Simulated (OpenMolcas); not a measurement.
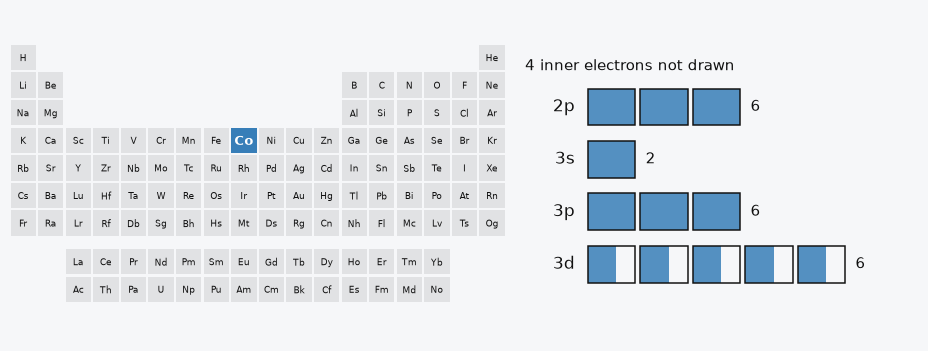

Left, the place of cobalt in the periodic table; right, the outer shells of the leading configuration of the lowest level: a box for each of the 2l + 1 orbitals, shaded by the share of the shell that is filled, with the electron count at the right.

**Run report: Co³⁺, multiconfigurational calculation (part 1 of 2)**

Co³⁺, among 8 point charges of −0.8 e at 2.09 Å, cube (Oh), whose field is part of the energies. Computed at this level: state-averaged CASSCF, active space 6 electrons in the shell 3d, basis ANO-RCC-VDZP, DKH2 scalar Hamiltonian, spin-orbit coupling by RASSI with atomic mean-field integrals (OpenMolcas).

### Key numbers

```
                                 quantity                                                                  value
                                  outcome                                                              converged
      energy of the lowest spin-free term                                                    −1394.70958 hartree
    energy of the lowest spin-orbit level                                                    −1394.71135 hartree
largest spread among components of a term                                                               0.0 cm⁻¹
                                 hardware  1 thread of Arm Neoverse V1, 112 GiB of memory available, shared host
                                wall time                                                                   24 s
```

### Notes

Without dynamic correlation the splittings between terms come out too large, often by 20 to 50 %. To bear in mind: orbital doublet at a regular site, Jahn-Teller distortion not allowed for; point charges lack covalency, field too small at true ligand charges; small active space favours high spin, ground spin may be wrong.

### Input
```
&GATEWAY
Coord
1

Co 0.0 0.0 0.0
Basis=ANO-RCC-VDZP
Group=XYZ
NoMove
AngMom=0.0 0.0 0.0
AMFI
XField
4 Angstrom 0
1.206662 1.206662 1.206662 -0.800000
1.206662 1.206662 -1.206662 -0.800000
1.206662 -1.206662 1.206662 -0.800000
1.206662 -1.206662 -1.206662 -0.800000
&SEWARD
&RASSCF
FileOrb=start.orb
Symmetry=1
Spin=5
nActEl=6 0 0
Inactive=3 6
Ras2=5 0
CIRoot=5 5 1
SDav=5
CIMx=300
Iter=120 100
PrWF=0.3
OrbListing=Nothing
MaxOrb=0
>>> COPY $Project.JobIph JOB001
&RASSCF
FileOrb=start.orb
Symmetry=1
Spin=3
nActEl=6 0 0
Inactive=3 6
Ras2=5 0
CIRoot=45 45 1
SDav=45
CIMx=300
Iter=120 100
PrWF=0.3
OrbListing=Nothing
MaxOrb=0
>>> COPY $Project.JobIph JOB002
&RASSCF
FileOrb=start.orb
Symmetry=1
Spin=1
nActEl=6 0 0
Inactive=3 6
Ras2=5 0
CIRoot=50 50 1
SDav=50
CIMx=300
Iter=120 100
PrWF=0.3
OrbListing=Nothing
MaxOrb=0
>>> COPY $Project.JobIph JOB003
&RASSI
NrOfJobIphs=3 5 45 50
1 2 3 4 5
1 2 3 4 5 6 7 8 9 10 11 12 13 14 15 16 17 18 19 20 21 22 23 24 25 26 27
28 29 30 31 32 33 34 35 36 37 38 39 40 41 42 43 44 45
1 2 3 4 5 6 7 8 9 10 11 12 13 14 15 16 17 18 19 20 21 22 23 24 25 26 27
28 29 30 31 32 33 34 35 36 37 38 39 40 41 42 43 44 45 46 47 48 49 50
IphNames
JOB001
JOB002
JOB003
EJob
SpinOrbit
DIPRint=1.0
SOCoupling=1000.0
Subsets=2
Property=9
'ANGMOM' 1 'ANGMOM' 2 'ANGMOM' 3 'MLTPL  1' 1 'MLTPL  1' 2 'MLTPL  1' 3
'AMFI' 1 'AMFI' 2 'AMFI' 3
SOProperty=3
'ANGMOM' 1 'ANGMOM' 2 'ANGMOM' 3
```

The file start.orb holds starting orbitals from an earlier step. A driver script formed the levels outside the program, from RASSI's spin-orbit matrix and the active-space energies, averaged over the components of each term or state.

Launched with:
```bash
OMP_NUM_THREADS=1 MOLCAS_MEM=1689 MOLCAS_PROJECT=a pymolcas a.inp > a.log  # once for each step of the input, in one work folder
```

### Log (extracts)
```
--- SEWARD ---
Basis set label: CO.ANO-RCC...5S4P2D1F.

      Electronic valence basis set:
      ------------------
      Associated Effective Charge  27.000000 au
      Associated Actual Charge     27.000000 au
      Nuclear Model: Point charge

      Shell  nPrim  nBasis  Cartesian Spherical Contaminant
         s      21       5        X
         p      15       4        X
         d      10       2                 X
         f       6       1                 X
                  Relativistic Douglas-Kroll-Hess integrals:
                    - DKH order of Hamiltonian: 2
                    - DKH order of Properties : 0
                  Atomic mean-field integrals
--- RASSCF ---
Wave function specifications:
      -----------------------------

      Number of closed shell electrons          18
      Number of electrons in active shells       6
      Max number of holes in RAS1 space          0
      Max nr of electrons in RAS3 space          0
      Number of inactive orbitals                9
      Number of active orbitals                  5
      Number of secondary orbitals              20
      Spin quantum number                      2.0
      State symmetry                             1
Orbital specifications:
      -----------------------

      Symmetry species                           1   2
                                                ag  au
      Frozen orbitals                            0   0
      Inactive orbitals                          3   6
      Active orbitals                            5   0
      RAS1 orbitals                              0   0
      RAS2 orbitals                              5   0
      RAS3 orbitals                              0   0
      Secondary orbitals                         7  13
      Deleted orbitals                           0   0
      Number of basis functions                 15  19
      Number of CSFs                             5
      Number of root(s) required                 5
      Iter CI   SX   CI       RASSCF       Energy    max ROT     max BLB   max BLB  Level Ln srch  Step   QN
          iter iter root      energy       change     param      element    value   shift minimum  type update
 Nr of preliminary CI iterations:   1
      Total energies have been shifted. Add                -1000.00 au
        1   1    5    0  -394.36954704    0.00E+00  -1.70E-01*   5  12 1  4.82E-01*  0.00   0.00    SX    NO
        2   1    5    0  -394.65003667   -2.80E-01*  7.01E-02    4  10 2  3.52E-01*  0.07   0.00    SX    NO
        3   1    5    0  -394.68472793   -3.47E-02* -5.18E-02    5  11 2 -1.54E-01*  0.00   0.00    SX    NO
        4   1    5    0  -394.69679726   -1.21E-02*  3.52E-02    6  12 2  1.15E-01*  0.00   0.00    SX    NO
        5   1    5    0  -394.70140792   -4.61E-03* -1.38E-02    5  11 2 -7.87E-02*  0.00   0.58    LS   YES
        6   1    4    0  -394.70649136   -5.08E-03* -1.24E-03    4  11 1  3.87E-03*  0.00   1.07    QN   YES
        7   1    4    0  -394.70651523   -2.39E-05* -3.41E-05    6  12 2  4.35E-04*  0.00   1.00    QN   YES
        8   1    3    0  -394.70651530   -7.56E-08*  4.78E-06    4  10 2  5.40E-05   0.00   1.15    QN   YES
        9   1    2    0  -394.70651531   -1.27E-09  -3.57E-08    6   9 2 -2.43E-07   0.00   1.00    QN   YES
      Convergence after  9 iterations
       10   1    2    0  -394.70651531   -4.55E-13  -3.57E-08    6  12 2 -2.82E-08   0.00   1.00    QN   YES
      Natural orbitals and occupation numbers for root  1
      sym 1:   1.000000   1.000000   2.000000   1.000000   1.000000
      Natural orbitals and occupation numbers for root  2
      sym 1:   2.000000   1.000000   1.000000   1.000000   1.000000
      Natural orbitals and occupation numbers for root  3
      sym 1:   2.000000   1.000000   1.000000   1.000000   1.000000
::    RASSCF root number  1 Total energy:  -1394.70957757
::    RASSCF root number  2 Total energy:  -1394.70957757
::    RASSCF root number  3 Total energy:  -1394.70447380
::    RASSCF root number  4 Total energy:  -1394.70447380
::    RASSCF root number  5 Total energy:  -1394.70447380
--- RASSCF ---
Wave function specifications:
      -----------------------------

      Number of closed shell electrons          18
      Number of electrons in active shells       6
      Max number of holes in RAS1 space          0
      Max nr of electrons in RAS3 space          0
      Number of inactive orbitals                9
      Number of active orbitals                  5
      Number of secondary orbitals              20
      Spin quantum number                      1.0
      State symmetry                             1
Orbital specifications:
      -----------------------

      Symmetry species                           1   2
                                                ag  au
      Frozen orbitals                            0   0
      Inactive orbitals                          3   6
      Active orbitals                            5   0
      RAS1 orbitals                              0   0
      RAS2 orbitals                              5   0
      RAS3 orbitals                              0   0
      Secondary orbitals                         7  13
      Deleted orbitals                           0   0
      Number of basis functions                 15  19
      Number of CSFs                            45
      Number of root(s) required                45
      Iter CI   SX   CI       RASSCF       Energy    max ROT     max BLB   max BLB  Level Ln srch  Step   QN
          iter iter root      energy       change     param      element    value   shift minimum  type update
 Nr of preliminary CI iterations:   1
      Total energies have been shifted. Add                -1000.00 au
        1   1    3    0  -394.52721731    0.00E+00   1.02E-02    7  14 1 -2.14E-02*  0.00   0.00    SX    NO
        2   1    4    0  -394.52775585   -5.39E-04* -5.20E-03    6  10 2 -2.10E-02*  0.00   0.00    SX    NO
        3   1    4    0  -394.52788430   -1.28E-04*  4.05E-03    6  10 2  1.24E-02*  0.00   0.00    SX    NO
        4   1    4    0  -394.52794687   -6.26E-05* -2.88E-03    6  10 2 -9.32E-03*  0.00   0.00    SX    NO
        5   1    4    0  -394.52797996   -3.31E-05*  1.20E-03    6  10 2  6.68E-03*  0.00   0.58    LS   YES
        6   1    3    0  -394.52801576   -3.58E-05* -9.25E-06    7  14 1 -2.99E-05   0.00   1.01    QN   YES
        7   1    2    0  -394.52801576   -1.49E-09   4.30E-07    6  10 2 -3.08E-06   0.00   1.03    QN   YES
      Convergence after  7 iterations
        8   1    2    0  -394.52801576   -8.87E-12   4.30E-07    6  10 2 -3.95E-07   0.00   1.03    QN   YES
      Natural orbitals and occupation numbers for root  1
      sym 1:   1.637044   0.756361   1.567023   1.019785   1.019786
      Natural orbitals and occupation numbers for root  2
      sym 1:   1.566898   1.019786   1.637169   1.019786   0.756361
      Natural orbitals and occupation numbers for root  3
      sym 1:   1.633029   0.756361   1.571038   1.019786   1.019786
::    RASSCF root number  1 Total energy:  -1394.59325027
::    RASSCF root number  2 Total energy:  -1394.59325027
::    RASSCF root number  3 Total energy:  -1394.59325027
::    RASSCF root number  4 Total energy:  -1394.59214866
::    RASSCF root number  5 Total energy:  -1394.59214866
::    RASSCF root number  6 Total energy:  -1394.58926523
::    RASSCF root number  7 Total energy:  -1394.58926523
::    RASSCF root number  8 Total energy:  -1394.58926523
::    RASSCF root number  9 Total energy:  -1394.58824588
::    RASSCF root number 10 Total energy:  -1394.58824588
::    RASSCF root number 11 Total energy:  -1394.58824588
::    RASSCF root number 12 Total energy:  -1394.57790983
::    RASSCF root number 13 Total energy:  -1394.57790983
::    RASSCF root number 14 Total energy:  -1394.57790983
::    RASSCF root number 15 Total energy:  -1394.57448004
::    RASSCF root number 16 Total energy:  -1394.57303411
::    RASSCF root number 17 Total energy:  -1394.57303411
::    RASSCF root number 18 Total energy:  -1394.57303411
::    RASSCF root number 19 Total energy:  -1394.57038710
::    RASSCF root number 20 Total energy:  -1394.57038710
::    RASSCF root number 21 Total energy:  -1394.57038710
::    RASSCF root number 22 Total energy:  -1394.56210726
::    RASSCF root number 23 Total energy:  -1394.56040278
::    RASSCF root number 24 Total energy:  -1394.56040278
::    RASSCF root number 25 Total energy:  -1394.56040278
::    RASSCF root number 26 Total energy:  -1394.55991325
::    RASSCF root number 27 Total energy:  -1394.55991325
::    RASSCF root number 28 Total energy:  -1394.55705717
::    RASSCF root number 29 Total energy:  -1394.55705717
::    RASSCF root number 30 Total energy:  -1394.55705717
--- RASSCF ---
Wave function specifications:
      -----------------------------

      Number of closed shell electrons          18
      Number of electrons in active shells       6
      Max number of holes in RAS1 space          0
      Max nr of electrons in RAS3 space          0
      Number of inactive orbitals                9
      Number of active orbitals                  5
      Number of secondary orbitals              20
      Spin quantum number                      0.0
      State symmetry                             1
Orbital specifications:
      -----------------------

      Symmetry species                           1   2
                                                ag  au
      Frozen orbitals                            0   0
      Inactive orbitals                          3   6
      Active orbitals                            5   0
      RAS1 orbitals                              0   0
      RAS2 orbitals                              5   0
      RAS3 orbitals                              0   0
      Secondary orbitals                         7  13
      Deleted orbitals                           0   0
      Number of basis functions                 15  19
      Number of CSFs                            50
      Number of root(s) required                50
      Iter CI   SX   CI       RASSCF       Energy    max ROT     max BLB   max BLB  Level Ln srch  Step   QN
          iter iter root      energy       change     param      element    value   shift minimum  type update
 Nr of preliminary CI iterations:   1
      Total energies have been shifted. Add                -1000.00 au
        1   1    3    0  -394.43916465    0.00E+00   3.84E-03    7  14 1 -8.10E-03*  0.00   0.00    SX    NO
        2   1    4    0  -394.43929855   -1.34E-04* -1.96E-03    5  12 2 -9.95E-03*  0.00   0.00    SX    NO
        3   1    4    0  -394.43933032   -3.18E-05*  1.53E-03    5  12 2  5.87E-03*  0.00   0.00    SX    NO
        4   1    4    0  -394.43934606   -1.57E-05* -1.09E-03    5  12 2 -4.44E-03*  0.00   0.00    SX    NO
        5   1    4    0  -394.43935437   -8.31E-06*  4.58E-04    5  12 2  3.19E-03*  0.00   0.58    LS   YES
        6   1    3    0  -394.43936351   -9.14E-06*  2.47E-06    7  14 1 -7.23E-06   0.00   1.00    QN   YES
        7   1    2    0  -394.43936351   -2.09E-10   2.03E-07    5  12 2 -1.88E-06   0.00   1.10    QN   YES
      Convergence after  7 iterations
        8   1    2    0  -394.43936351   -1.36E-12   2.03E-07    5  12 2 -7.69E-08   0.00   1.10    QN   YES
      Natural orbitals and occupation numbers for root  1
      sym 1:   0.712276   1.721042   1.529803   1.020301   1.016578
      Natural orbitals and occupation numbers for root  2
      sym 1:   0.816192   1.529803   1.721042   1.120494   0.812469
      Natural orbitals and occupation numbers for root  3
      sym 1:   1.008971   1.974177   1.215187   0.811642   0.990023
::    RASSCF root number  1 Total energy:  -1394.53565746
::    RASSCF root number  2 Total energy:  -1394.53565746
::    RASSCF root number  3 Total energy:  -1394.53528937
::    RASSCF root number  4 Total energy:  -1394.53528937
::    RASSCF root number  5 Total energy:  -1394.53528937
::    RASSCF root number  6 Total energy:  -1394.53403162
::    RASSCF root number  7 Total energy:  -1394.53095803
::    RASSCF root number  8 Total energy:  -1394.53095803
::    RASSCF root number  9 Total energy:  -1394.53095803
::    RASSCF root number 10 Total energy:  -1394.53076869
::    RASSCF root number 11 Total energy:  -1394.53076869
::    RASSCF root number 12 Total energy:  -1394.53076869
::    RASSCF root number 13 Total energy:  -1394.53068021
::    RASSCF root number 14 Total energy:  -1394.52570255
::    RASSCF root number 15 Total energy:  -1394.52570255
::    RASSCF root number 16 Total energy:  -1394.52570255
::    RASSCF root number 17 Total energy:  -1394.52206126
::    RASSCF root number 18 Total energy:  -1394.52206126
::    RASSCF root number 19 Total energy:  -1394.51999325
::    RASSCF root number 20 Total energy:  -1394.51999325
::    RASSCF root number 21 Total energy:  -1394.51999325
::    RASSCF root number 22 Total energy:  -1394.51805696
::    RASSCF root number 23 Total energy:  -1394.49187732
::    RASSCF root number 24 Total energy:  -1394.47984021
::    RASSCF root number 25 Total energy:  -1394.47984021
::    RASSCF root number 26 Total energy:  -1394.47528456
::    RASSCF root number 27 Total energy:  -1394.47528456
::    RASSCF root number 28 Total energy:  -1394.47528456
::    RASSCF root number 29 Total energy:  -1394.44106057
::    RASSCF root number 30 Total energy:  -1394.44106057
```

(Continued in part 2.)
